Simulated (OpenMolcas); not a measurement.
**Multiconfigurational calculation, with input and output: Mn⁴⁺**

- system: Mn⁴⁺, among 6 point charges of −1.5 e at 1.63 Å, trigonal antiprism (D3d), axial distortion 0.98, whose field is part of the energies.
- method: state-averaged CASSCF, active space 3 electrons in the shell 3d, basis ANO-RCC-VDZP, DKH2 scalar Hamiltonian, spin-orbit coupling by RASSI with atomic mean-field integrals (OpenMolcas)

**Key numbers**

- outcome: converged
- energy of the lowest spin-free term: −1165.27147 hartree
- energy of the lowest spin-orbit level: −1165.27183 hartree
- largest spread among components of a term: 0.0 cm⁻¹
- hardware: 1 thread of Intel Xeon (Granite Rapids), 64 GiB of memory available, shared host
- wall time: 7.1 s

**Notes**

Without dynamic correlation the splittings between terms come out too large, often by 20 to 50 %. Limits: point charges lack covalency, field too small at true ligand charges.

**Input**
```
&GATEWAY
Coord
1

Mn 0.0 0.0 0.0
Basis=ANO-RCC-VDZP
Group=XYZ
NoMove
AngMom=0.0 0.0 0.0
AMFI
XField
3 Angstrom 0
0.000000 1.312667 0.966336 -1.500000
1.136803 -0.656334 0.966336 -1.500000
1.136803 0.656334 -0.966336 -1.500000
&SEWARD
&RASSCF
FileOrb=start.orb
Symmetry=1
Spin=4
nActEl=3 0 0
Inactive=3 6
Ras2=5 0
CIRoot=10 10 1
SDav=10
CIMx=300
Iter=120 100
PrWF=0.3
OrbListing=Nothing
MaxOrb=0
>>> COPY $Project.JobIph JOB001
&RASSCF
FileOrb=start.orb
Symmetry=1
Spin=2
nActEl=3 0 0
Inactive=3 6
Ras2=5 0
CIRoot=40 40 1
SDav=40
CIMx=300
Iter=120 100
PrWF=0.3
OrbListing=Nothing
MaxOrb=0
>>> COPY $Project.JobIph JOB002
&RASSI
NrOfJobIphs=2 10 40
1 2 3 4 5 6 7 8 9 10
1 2 3 4 5 6 7 8 9 10 11 12 13 14 15 16 17 18 19 20 21 22 23 24 25 26 27
28 29 30 31 32 33 34 35 36 37 38 39 40
IphNames
JOB001
JOB002
EJob
SpinOrbit
DIPRint=1.0
SOCoupling=1000.0
Subsets=2
Property=9
'ANGMOM' 1 'ANGMOM' 2 'ANGMOM' 3 'MLTPL  1' 1 'MLTPL  1' 2 'MLTPL  1' 3
'AMFI' 1 'AMFI' 2 'AMFI' 3
SOProperty=3
'ANGMOM' 1 'ANGMOM' 2 'ANGMOM' 3
```

The file start.orb holds starting orbitals from an earlier step. A driver script formed the levels outside the program, from RASSI's spin-orbit matrix and the active-space energies, averaged over the components of each term or state.

Run as:
```bash
OMP_NUM_THREADS=1 MOLCAS_MEM=1689 MOLCAS_PROJECT=a pymolcas a.inp > a.log  # once for each step of the input, in one work folder
```

**Log (extracts)**
```
--- SEWARD ---
Basis set label: MN.ANO-RCC...5S4P2D1F.

      Electronic valence basis set:
      ------------------
      Associated Effective Charge  25.000000 au
      Associated Actual Charge     25.000000 au
      Nuclear Model: Point charge

      Shell  nPrim  nBasis  Cartesian Spherical Contaminant
         s      21       5        X
         p      15       4        X
         d      10       2                 X
         f       6       1                 X
                  Relativistic Douglas-Kroll-Hess integrals:
                    - DKH order of Hamiltonian: 2
                    - DKH order of Properties : 0
                  Atomic mean-field integrals
--- RASSCF ---
Wave function specifications:
      -----------------------------

      Number of closed shell electrons          18
      Number of electrons in active shells       3
      Max number of holes in RAS1 space          0
      Max nr of electrons in RAS3 space          0
      Number of inactive orbitals                9
      Number of active orbitals                  5
      Number of secondary orbitals              20
      Spin quantum number                      1.5
      State symmetry                             1
Orbital specifications:
      -----------------------

      Symmetry species                           1   2
                                                ag  au
      Frozen orbitals                            0   0
      Inactive orbitals                          3   6
      Active orbitals                            5   0
      RAS1 orbitals                              0   0
      RAS2 orbitals                              5   0
      RAS3 orbitals                              0   0
      Secondary orbitals                         7  13
      Deleted orbitals                           0   0
      Number of basis functions                 15  19
      Number of CSFs                            10
      Number of root(s) required                10
      Iter CI   SX   CI       RASSCF       Energy    max ROT     max BLB   max BLB  Level Ln srch  Step   QN
          iter iter root      energy       change     param      element    value   shift minimum  type update
 Nr of preliminary CI iterations:   1
      Total energies have been shifted. Add                -1000.00 au
        1   1    7    0  -164.82190482    0.00E+00   2.40E-01*   6  12 2 -5.96E-01*  0.00   0.00    SX    NO
        2   1    8    0  -165.19977974   -3.78E-01* -4.02E-02    4  10 2  2.11E-01*  0.19   0.00    SX    NO
        3   1    7    0  -165.21442934   -1.46E-02* -2.09E-02    6  12 2 -3.42E-02*  0.11   0.00    SX    NO
        4   1    7    0  -165.21571775   -1.29E-03* -7.19E-03    4  10 2  1.74E-02*  0.14   0.00    SX    NO
        5   1    7    0  -165.21590276   -1.85E-04* -2.00E-03    6  12 2 -6.01E-03*  0.13   0.73    QN   YES
        6   1    5    0  -165.21593272   -3.00E-05*  6.83E-04    6  10 1  1.42E-04*  0.13   1.00    QN   YES
        7   1    5    0  -165.21593271    4.75E-09   4.97E-04    6  10 1 -1.47E-04*  0.13   0.49    SX   YES
        8   1    4    0  -165.21593279   -7.67E-08* -1.49E-04    6  10 1  6.32E-05   0.13   0.70    QN   YES
        9   1    2    0  -165.21593280   -1.70E-08*  6.64E-08    4  10 2  3.66E-07   0.13   1.00    QN   YES
       10   1    1    0  -165.21593280    1.36E-12  -3.51E-08    4  10 2  3.16E-08   0.13   0.01    QN   YES
      Convergence after 10 iterations
       11   1    1    0  -165.21593280    1.36E-12  -3.51E-08    4  10 2  3.66E-08   0.13   0.01    QN   YES
      Natural orbitals and occupation numbers for root  1
      sym 1:   0.999565   0.000435   0.999565   1.000000   0.000435
      Natural orbitals and occupation numbers for root  2
      sym 1:   0.244525   0.755475   0.244525   1.000000   0.755475
      Natural orbitals and occupation numbers for root  3
      sym 1:   0.755478   0.755478   1.000000   0.244522   0.244522
::    RASSCF root number  1 Total energy:  -1165.27146593
::    RASSCF root number  2 Total energy:  -1165.24861852
::    RASSCF root number  3 Total energy:  -1165.24861851
::    RASSCF root number  4 Total energy:  -1165.24690042
::    RASSCF root number  5 Total energy:  -1165.23086354
::    RASSCF root number  6 Total energy:  -1165.22990349
::    RASSCF root number  7 Total energy:  -1165.22990349
::    RASSCF root number  8 Total energy:  -1165.15297885
::    RASSCF root number  9 Total energy:  -1165.15297880
::    RASSCF root number 10 Total energy:  -1165.14709650
--- RASSCF ---
Wave function specifications:
      -----------------------------

      Number of closed shell electrons          18
      Number of electrons in active shells       3
      Max number of holes in RAS1 space          0
      Max nr of electrons in RAS3 space          0
      Number of inactive orbitals                9
      Number of active orbitals                  5
      Number of secondary orbitals              20
      Spin quantum number                      0.5
      State symmetry                             1
Orbital specifications:
      -----------------------

      Symmetry species                           1   2
                                                ag  au
      Frozen orbitals                            0   0
      Inactive orbitals                          3   6
      Active orbitals                            5   0
      RAS1 orbitals                              0   0
      RAS2 orbitals                              5   0
      RAS3 orbitals                              0   0
      Secondary orbitals                         7  13
      Deleted orbitals                           0   0
      Number of basis functions                 15  19
      Number of CSFs                            40
      Number of root(s) required                40
      Iter CI   SX   CI       RASSCF       Energy    max ROT     max BLB   max BLB  Level Ln srch  Step   QN
          iter iter root      energy       change     param      element    value   shift minimum  type update
 Nr of preliminary CI iterations:   1
      Total energies have been shifted. Add                -1000.00 au
        1   1    6    0  -165.08264052    0.00E+00   1.44E-02    4  11 1 -1.16E-02*  0.13   0.00    SX    NO
        2   1    7    0  -165.08337387   -7.33E-04*  3.07E-03    6  12 2 -1.15E-02*  0.11   0.00    SX    NO
        3   1    6    0  -165.08343086   -5.70E-05*  1.43E-03    4  10 2  3.10E-03*  0.12   0.00    SX    NO
        4   1    6    0  -165.08343852   -7.65E-06*  5.09E-04    4  10 2 -1.31E-03*  0.12   0.00    SX    NO
        5   1    6    0  -165.08343960   -1.09E-06* -1.41E-04    4  10 2  4.83E-04*  0.12   0.72    QN   YES
        6   1    5    0  -165.08343980   -1.96E-07*  6.35E-05    6  10 1 -1.38E-05   0.12   0.98    QN   YES
        7   1    5    0  -165.08343980   -7.54E-10   2.71E-05    6  12 2 -1.64E-05   0.12   0.56    QN   YES
      Convergence after  7 iterations
        8   1    5    0  -165.08343980   -1.23E-09   2.71E-05    5   8 2  8.20E-08   0.12   0.56    QN   YES
      Natural orbitals and occupation numbers for root  1
      sym 1:   1.014010   0.112770   0.078482   0.872884   0.921854
      Natural orbitals and occupation numbers for root  2
      sym 1:   1.010527   0.112382   0.078821   0.930270   0.868001
      Natural orbitals and occupation numbers for root  3
      sym 1:   0.874483   0.171187   0.118033   0.900067   0.936230
::    RASSCF root number  1 Total energy:  -1165.16812183
::    RASSCF root number  2 Total energy:  -1165.16812183
::    RASSCF root number  3 Total energy:  -1165.16446188
::    RASSCF root number  4 Total energy:  -1165.16446187
::    RASSCF root number  5 Total energy:  -1165.16373159
::    RASSCF root number  6 Total energy:  -1165.15616940
::    RASSCF root number  7 Total energy:  -1165.14972518
::    RASSCF root number  8 Total energy:  -1165.14908316
::    RASSCF root number  9 Total energy:  -1165.14908316
::    RASSCF root number 10 Total energy:  -1165.13287626
::    RASSCF root number 11 Total energy:  -1165.13207976
::    RASSCF root number 12 Total energy:  -1165.13207975
::    RASSCF root number 13 Total energy:  -1165.13139206
::    RASSCF root number 14 Total energy:  -1165.13130238
::    RASSCF root number 15 Total energy:  -1165.13130237
::    RASSCF root number 16 Total energy:  -1165.12108077
::    RASSCF root number 17 Total energy:  -1165.12108076
::    RASSCF root number 18 Total energy:  -1165.11364005
::    RASSCF root number 19 Total energy:  -1165.11273017
::    RASSCF root number 20 Total energy:  -1165.11273017
::    RASSCF root number 21 Total energy:  -1165.10893441
::    RASSCF root number 22 Total energy:  -1165.10893440
::    RASSCF root number 23 Total energy:  -1165.10566436
::    RASSCF root number 24 Total energy:  -1165.10096335
::    RASSCF root number 25 Total energy:  -1165.09970727
::    RASSCF root number 26 Total energy:  -1165.09970727
::    RASSCF root number 27 Total energy:  -1165.08582396
::    RASSCF root number 28 Total energy:  -1165.08582394
::    RASSCF root number 29 Total energy:  -1165.03571193
::    RASSCF root number 30 Total energy:  -1165.03410219
--- RASSI ---
SPIN-FREE ENERGIES:
  (Shifted by EMIN (a.u.) =      -1165.2714659289)

 SF State       Relative EMIN(au)   Rel lowest level(eV)    D:o, cm**(-1)      L_eff

     1             0.0000000000        0.0000000000              0.0000         3.0
     2             0.0228474115        0.6217097379           5014.4272         3.0
     3             0.0228474187        0.6217099349           5014.4288         3.0
     4             0.0245655067        0.6684614900           5391.5055         3.0
     5             0.0406023929        1.1048473946           8911.1952         3.0
     6             0.0415624354        1.1309714826           9121.9002         3.0
     7             0.0415624424        1.1309716725           9121.9017         3.0
    11             0.1033440960        2.8121361114          22681.4074         4.0
    12             0.1033441001        2.8121362236          22681.4083         4.0
    13             0.1070040526        2.9117286045          23484.6750         4.1
    14             0.1070040593        2.9117287888          23484.6765         4.1
    15             0.1077343422        2.9316007981          23644.9550         4.0
    16             0.1152965283        3.1373783635          25304.6630         4.0
     8             0.1184870767        3.2241976102          26004.9075         1.0
     9             0.1184871339        3.2241991657          26004.9200         1.0
    17             0.1217407530        3.3127346526          26719.0069         3.8
    18             0.1223827639        3.3302046592          26859.9120         3.9
    19             0.1223827664        3.3302047267          26859.9125         3.9
    10             0.1243694291        3.3842645735          27295.9346         1.1
    20             0.1385896669        3.7712169546          30416.9160         3.7
    21             0.1393861696        3.7928908994          30591.7282         4.5
    22             0.1393861801        3.7928911837          30591.7305         4.5
    23             0.1400738674        3.8116041089          30742.6604         4.5
    24             0.1401635457        3.8140443798          30762.3425         3.9
    25             0.1401635617        3.8140448148          30762.3460         3.9
    26             0.1503851542        4.0921885175          33005.7263         4.0
    27             0.1503851702        4.0921889506          33005.7298         4.0
    28             0.1578258783        4.2946609341          34638.7765         3.6
    29             0.1587357604        4.3194200872          34838.4725         3.5
    30             0.1587357628        4.3194201536          34838.4730         3.5
    31             0.1625315172        4.4227078904          35671.5448         4.6
    32             0.1625315337        4.4227083413          35671.5484         4.6
    33             0.1658015658        4.5116904474          36389.2375         4.7
    34             0.1705025755        4.6396114387          37420.9899         3.1
    35             0.1717586588        4.6737912046          37696.6683         3.1
    36             0.1717586634        4.6737913309          37696.6693         3.1
    37             0.1856419653        5.0515752203          40743.7019         3.5
    38             0.1856419918        5.0515759413          40743.7077         3.5
    39             0.2357540001        6.4151931571          51742.0223         3.0
    40             0.2373637429        6.4589964879          52095.3200         3.0
Eigenvalues of complex Hamiltonian:
   -----------------------------------
  (Shifted by EMIN (a.u.) =      -1165.2714659289)

 SO State       Relative EMIN(au)   Rel lowest level(eV)    D:o, cm**(-1)     J-value

     1            -0.0003592373        0.0000000000              0.0000         2.7
     2            -0.0003592373        0.0000000000              0.0000         2.7
     3            -0.0003265986        0.0008881451              7.1634         2.5
     4            -0.0003265986        0.0008881451              7.1634         2.5
     5             0.0221674893        0.6129834572           4944.0450         2.9
     6             0.0221674893        0.6129834572           4944.0450         2.9
     7             0.0224695768        0.6212036775           5010.3456         3.2
     8             0.0224695768        0.6212036775           5010.3456         3.2
     9             0.0227448554        0.6286943912           5070.7622         3.1
    10             0.0227448554        0.6286943912           5070.7622         3.1
    11             0.0230904918        0.6380996348           5146.6206         2.9
    12             0.0230904918        0.6380996348           5146.6206         2.9
    13             0.0242659950        0.6700867079           5404.6138         1.7
    14             0.0242659950        0.6700867079           5404.6138         1.7
    15             0.0245206790        0.6770170114           5460.5105         2.2
    16             0.0245206790        0.6770170114           5460.5105         2.2
    17             0.0396190296        1.0878640619           8774.2154         2.1
    18             0.0396190296        1.0878640619           8774.2154         2.1
    19             0.0400245514        1.0988988723           8863.2171         2.2
    20             0.0400245514        1.0988988723           8863.2171         2.2
    21             0.0402950341        1.1062590822           8922.5812         2.9
    22             0.0402950341        1.1062590822           8922.5812         2.9
    23             0.0421221439        1.1559772717           9323.5855         3.4
    24             0.0421221439        1.1559772717           9323.5855         3.4
    25             0.0425836490        1.1685354660           9424.8741         3.2
    26             0.0425836490        1.1685354660           9424.8741         3.2
    27             0.0436283506        1.1969632437           9654.1596         3.3
    28             0.0436283506        1.1969632437           9654.1596         3.3
    29             0.1027612214        2.8060506324          22632.3247         2.9
    30             0.1027612214        2.8060506324          22632.3247         2.9
    31             0.1031116729        2.8155869028          22709.2399         3.0
    32             0.1031116729        2.8155869028          22709.2399         3.0
    33             0.1066824719        2.9127532926          23492.9397         3.4
    34             0.1066824719        2.9127532926          23492.9397         3.4
    35             0.1071598577        2.9257436235          23597.7137         3.3
    36             0.1071598577        2.9257436235          23597.7137         3.3
    37             0.1076689635        2.9395970975          23709.4495         3.2
    38             0.1076689635        2.9395970975          23709.4495         3.2
    39             0.1157756624        3.1601916118          25488.6643         3.4
    40             0.1157756624        3.1601916118          25488.6643         3.4
    41             0.1172130243        3.1993042227          25804.1288         1.1
Weights of the five most important spin-orbit-free states for each spin-orbit state.

 SO State  Total energy (au)           Spin-free states, spin, and weights
 -------------------------------------------------------------------------------------------------------
    1        -0.000359       1 1.5  0.9868    2 1.5  0.0060    3 1.5  0.0060    4 1.5  0.0006   17 0.5  0.0003
    2        -0.000359       1 1.5  0.9868    2 1.5  0.0060    3 1.5  0.0060    4 1.5  0.0006   17 0.5  0.0003
    3        -0.000327       1 1.5  0.9885    4 1.5  0.0059    3 1.5  0.0025    2 1.5  0.0025   19 0.5  0.0002
    4        -0.000327       1 1.5  0.9885    4 1.5  0.0059    3 1.5  0.0025    2 1.5  0.0025   19 0.5  0.0002
    5         0.022167       2 1.5  0.4740    3 1.5  0.4740    4 1.5  0.0468    6 1.5  0.0016    7 1.5  0.0016
    6         0.022167       2 1.5  0.4740    3 1.5  0.4740    4 1.5  0.0468    6 1.5  0.0016    7 1.5  0.0016
    7         0.022470       2 1.5  0.4845    3 1.5  0.4845    1 1.5  0.0106    7 1.5  0.0064    6 1.5  0.0064
    8         0.022470       2 1.5  0.4845    3 1.5  0.4845    1 1.5  0.0106    7 1.5  0.0064    6 1.5  0.0064
    9         0.022745       3 1.5  0.4803    2 1.5  0.4802    4 1.5  0.0173    7 1.5  0.0069    6 1.5  0.0069
   10         0.022745       3 1.5  0.4803    2 1.5  0.4802    4 1.5  0.0173    7 1.5  0.0069    6 1.5  0.0069
   11         0.023090       3 1.5  0.4880    2 1.5  0.4880    4 1.5  0.0131    6 1.5  0.0048    7 1.5  0.0048
   12         0.023090       3 1.5  0.4880    2 1.5  0.4880    4 1.5  0.0131    6 1.5  0.0048    7 1.5  0.0048
```

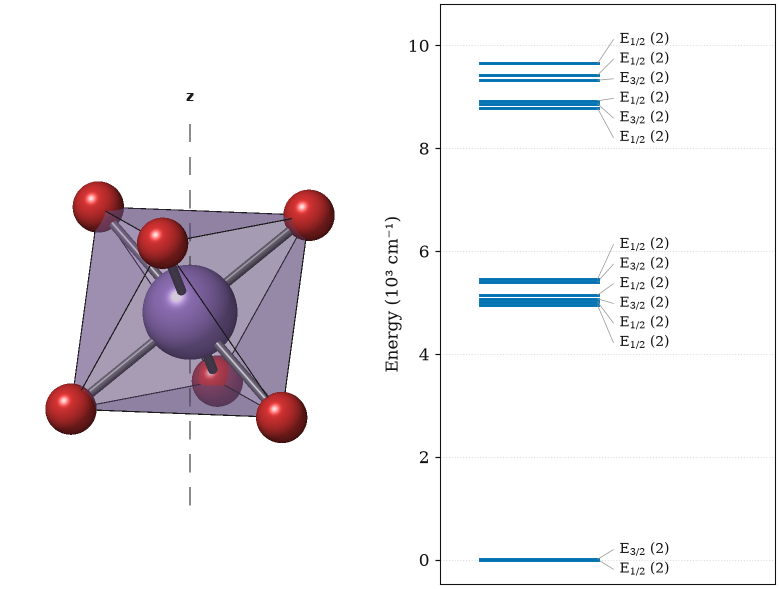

*Mn⁴⁺ (3d³) among 6 point charges of −1.5 e at 1.63 Å, arranged as: trigonal antiprism (D3d), axial distortion 0.98, with its levels. Labels give the representation in O, Td, D4 or D3 as the site allows (double group for half-integer spin) where it could be assigned and, in brackets, the degeneracy; spin-free states, where drawn, share the zero of the spin-orbit levels.*

The ground level is E₁/₂, a Kramers doublet, 100 % from states of spin multiplicity 4. Its principal g values are 1.80, 3.52 and 3.52, easy-plane. The next level lies at 7.2 cm⁻¹ (E₃/₂).
